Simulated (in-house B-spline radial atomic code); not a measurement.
# Au²⁸⁺: ionisation energy by several methods

Aim: the ionisation energy of Au²⁸⁺ by several methods, each as the difference of two self-consistent energies (Au²⁸⁺ and the next ion, [Kr] 4d10 4f4).

Program: in-house B-spline radial atomic code version 1. Level of theory: Dirac-Coulomb, several functionals; spherical all-electron atom at the radial basis limit. These are calculated values, not measurements, unless marked.

### Step 1. The system

```
element       : gold (Z = 79)
charge        : +28
electrons     : 51
configuration : [Kr] 4d10 4f5
nucleus       : Fermi, rms radius 5.437 fm
```

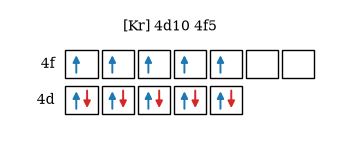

The shells outside the core, filled by Hund's rule for the drawing.

The boxes only draw the filling; these runs are spin-restricted and spherical.

### Step 2. BLYP, a GGA

Input settings:

```ini
Z = 79
electrons = 51.0
configuration = [Kr] 4d10 4f5
hamiltonian = dirac
method = b88,lyp
spin_polarised = False
nucleus = fermi
rms_radius = 5.4371
mass_number = 197
atomic_mass = 196.966570103
speed_of_light = 137.035999084
```

From the run's result record (rounded, not every field):

```text
{
  "status": "converged",
  "scf [iteration, energy, orbital gradient]": [
    [1, -18584.1272118, 3.69],
    [2, -18658.1619973, 1.46],
    [3, -18670.9152027, 0.458],
    [4, -18672.2036366, 0.141],
    [5, -18672.307219, 0.0547],
    [6, -18672.330018, 0.0026],
    [7, -18672.3300494, 2.64e-05],
    [8, -18672.3300494, 8.98e-07],
    [9, -18672.3300494, 2.17e-08]
  ],
  "energy [hartree]": {"total": -18672.3300494, "kinetic": 21490.0560272, "nuclear": -45214.3999953, "coulomb": 5381.01251274, "xc": -328.998594069},
  "breit [hartree]": {"gaunt": 24.1397, "retardation": -2.555556, "frequency_dependence": -0.460869},
  "qed [hartree]": {"self_energy": 18.08442, "uehling": -3.665111, "wichmann_kroll": 0.1600824},
  "recoil [hartree]": 0.03185221,
  "total_with_corrections [hartree]": -18636.5955258,
  "orbitals [hartree, bohr; first row names the columns]": [
    ["name", "occ", "eps", "<r>", "<r^2>", "<1/r>", "r_max", "density_at_nucleus", "small_component", "breit_shift", "self_energy", "hyperfine_A/g_I (MHz)"],
    ["1s1/2", 2.0, -2997.2739, 0.01687, 0.00039341, 95.685, 0.010419, 807270.0, 0.089966, 11.128, 7.1237, 217310000.0],
    ["2s1/2", 2.0, -557.01903, 0.070474, 0.0059405, 23.518, 0.060394, 120880.0, 0.020612, 1.4687, 1.0794, 30514000.0],
    ["2p1/2", 2.0, -535.73041, 0.057984, 0.0042022, 23.487, 0.044457, 8800.5, 0.020714, 2.3134, 0.09225, 9831800.0],
    ["2p3/2", 4.0, -468.27193, 0.066538, 0.0053908, 19.135, 0.051837, "-", 0.018405, 1.5568, 0.13536, 960750.0],
    ["3s1/2", 2.0, -157.85841, 0.18289, 0.038381, 8.6555, 0.16981, 27801.0, 0.0069173, 0.33667, 0.25325, 6949600.0],
    ["3p1/2", 2.0, -148.28772, 0.17315, 0.034975, 8.5693, 0.15846, 2268.2, 0.0068626, 0.50341, 0.030018, 2249900.0],
    ["3p3/2", 4.0, -133.31971, 0.1886, 0.041269, 7.4402, 0.17336, "-", 0.0062048, 0.34175, 0.036358, 219930.0],
    ["3d3/2", 4.0, -117.40414, 0.16426, 0.031636, 7.3306, 0.13506, "-", 0.006078, 0.28865, -0.0012178, 114490.0],
    ["3d5/2", 6.0, -114.18847, 0.16896, 0.033342, 7.0735, 0.13915, "-", 0.0058998, 0.22683, 0.006566, 44475.0],
    ["4s1/2", 2.0, -58.91628, 0.39154, 0.17273, 3.829, 0.37582, 7734.9, 0.0025642, 0.094486, 0.070159, 1928800.0],
    ["4p1/2", 2.0, -54.785277, 0.39091, 0.17343, 3.7375, 0.37275, 630.88, 0.0024859, 0.135, 0.0080615, 609500.0],
    ["4p3/2", 4.0, -50.752138, 0.41875, 0.19857, 3.3589, 0.40034, "-", 0.0022598, 0.090276, 0.0097868, 59884.0],
    ["4d3/2", 4.0, -43.979438, 0.41522, 0.1977, 3.2055, 0.38842, "-", 0.0021007, 0.069604, -0.00013922, 28957.0],
    ["4d5/2", 6.0, -43.172154, 0.42339, 0.20531, 3.1207, 0.39638, "-", 0.0020435, 0.053702, 0.0017941, 11258.0],
    ["4f5/2", 2.1429, -34.65055, 0.40517, 0.18891, 2.8912, 0.33855, "-", 0.0017736, 0.032166, -0.00039047, 5479.0],
    ["4f7/2", 2.8571, -34.443463, 0.40872, 0.19204, 2.8613, 0.34173, "-", 0.001752, 0.023806, 0.00031333, 2955.5]
  ],
  "sum_r [bohr^k]": {"-1": 572.3798, "1": 13.17118, "2": 5.143728},
  "density_at_nucleus [bohr^-3]": 1950775.0,
  "ionisation_energy [hartree]": 35.525496,
  "ionisation_energy_with_corrections [hartree]": 35.526812
}
```

Wall time 2.7 s (1 thread, shared host).

The run also solves the next ion with the same method; the record keeps the difference, ionisation_energy.

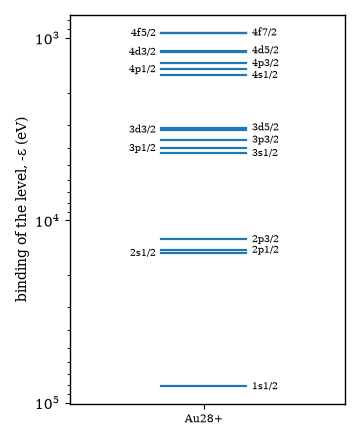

Orbital energies of this run on a logarithmic scale.

### Step 3. LDA (VWN5)

The settings differ from step 2 so:

```diff
@@ -4,3 +4,3 @@
 hamiltonian = dirac
-method = b88,lyp
+method = lda,vwn
 spin_polarised = False
```

Main fields:

```text
{
  "status": "converged",
  "iterations": 8,
  "energy [hartree]": {"total": -18660.1704561, "kinetic": 21469.4419119, "nuclear": -45192.8986152, "coulomb": 5380.01882688, "xc": -316.732579742},
  "breit [hartree]": {"gaunt": 24.11356, "retardation": -2.554039, "frequency_dependence": -0.4601206},
  "qed [hartree]": {"self_energy": 18.04728, "uehling": -3.656416, "wichmann_kroll": 0.1597676},
  "recoil [hartree]": 0.03182337,
  "total_with_corrections [hartree]": -18624.4885925,
  "orbitals [hartree, bohr; first row names the columns]": [
    ["name", "occ", "eps", "<r>"],
    ["1s1/2", 2.0, -2994.6339, 0.016882],
    ["2s1/2", 2.0, -556.61923, 0.070518],
    ["2p1/2", 2.0, -535.49533, 0.058007],
    ["2p3/2", 4.0, -468.12766, 0.066557],
    ["3s1/2", 2.0, -157.7685, 0.18304],
    ["3p1/2", 2.0, -148.24735, 0.17324],
    ["3p3/2", 4.0, -133.30323, 0.18871],
    ["3d3/2", 4.0, -117.41077, 0.16432],
    ["3d5/2", 6.0, -114.19762, 0.16902],
    ["4s1/2", 2.0, -58.883562, 0.39171],
    ["4p1/2", 2.0, -54.776169, 0.39095],
    ["4p3/2", 4.0, -50.737776, 0.41895],
    ["4d3/2", 4.0, -43.988201, 0.4152],
    ["4d5/2", 6.0, -43.179356, 0.42341],
    ["4f5/2", 2.1429, -34.678238, 0.40487],
    ["4f7/2", 2.8571, -34.470763, 0.40842]
  ],
  "sum_r [bohr^k]": {"-1": 572.1074, "1": 13.17267, "2": 5.144533},
  "ionisation_energy [hartree]": 35.5531569,
  "ionisation_energy_with_corrections [hartree]": 35.5544956
}
```

Run time: 2.6 s. Hardware: 1 thread, shared host.

### Step 4. The ladder

| method | rung | total energy (hartree) | ΔSCF (eV) | with Breit, QED, recoil (eV) | −ε highest (eV) | corrected ΔSCF less tabulated (eV) |
| --- | --- | --- | --- | --- | --- | --- |
| LDA (VWN5) | LDA | -18660.1705 | 967.45 | 967.49 | 938.00 (4f7/2) | -22.51 |
| BLYP | GGA | -18672.3300 | 966.70 | 966.73 | 937.25 (4f7/2) | -23.27 |

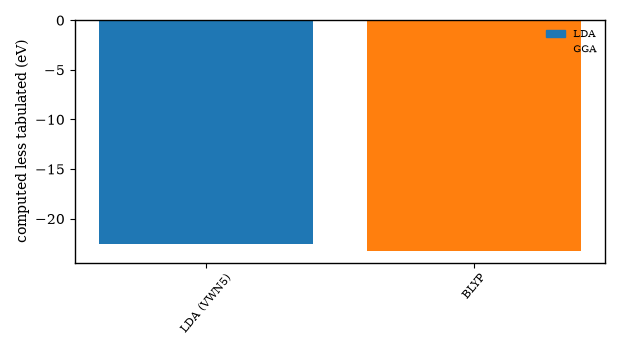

Error of each method against the tabulated value; one colour a rung.

Against the tabulated ionisation energy, 990 ± 50 eV (tabulated theoretical; NIST Atomic Spectra Database), the best here is LDA (VWN5) (-22.51 eV) and the worst BLYP (-23.27 eV, or 2.4 %). The table's own uncertainty is as large as these misses, so the order means little. All methods miss on the same side by much the same amount, which points to something that they share. Open shells are averaged (over orientations, and over spins where the run is restricted), while tables refer to the lowest levels. For the semilocal functionals minus the highest level recovers only 97 % of their own ΔSCF value, a mark of self-interaction.

Members of this set that are not shown: 2 used exact exchange with fractional occupations of an open shell, which is unsound here.

Cost against accuracy (CPU time on one thread of a shared host; * marks runs that also wrote radial tables):

| method | CPU time | miss (eV) |
| --- | --- | --- |
| LDA (VWN5) | 2.6 s | -22.51 |
| BLYP | 2.7 s | -23.27 |
